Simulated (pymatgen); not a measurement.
# Two forms of CuP₄S₃Br told apart by their powder lines

CuP₄S₃Br is shown here in two structures: orthorhombic Cmce with a = 7.706 Å, b = 22.244 Å and c = 10.349 Å, and triclinic P1̄ with a = 6.519 Å, b = 9.323 Å, c = 15.848 Å, α = 98.1°, β = 97.1° and γ = 107.9°; both cells were computed by DFT. Both are simulations from the crystal structure: Cu Kα radiation (1.5418 Å), from 0° to 20°, kinematic theory, B factors of 1.0 to 1.6 Å². Lines under 1 % of the strongest are left out.

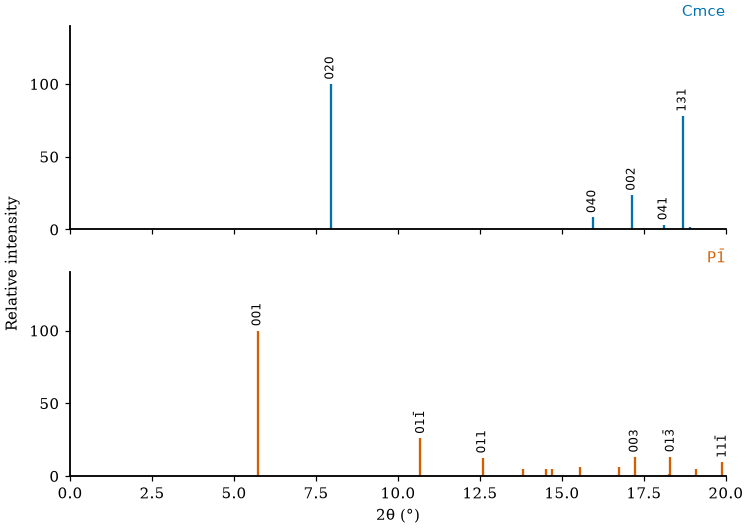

A line at 7.95° (100 %) points to Cmce: P1̄ has none within 0.6° of it. A line at 5.72° (100 %) points to P1̄: Cmce has none within 0.6° of it. The Cmce form takes 24.6 Å³ an atom, the P1̄ form 24.8 Å³. The simulation doesn't tell which of the two is stable.

What the underlying runs cost (pymatgen, X-ray powder pattern, CuP4S3Br): 2 runs, 1.2 s each, on 1 thread of Arm Neoverse V2, shared host.
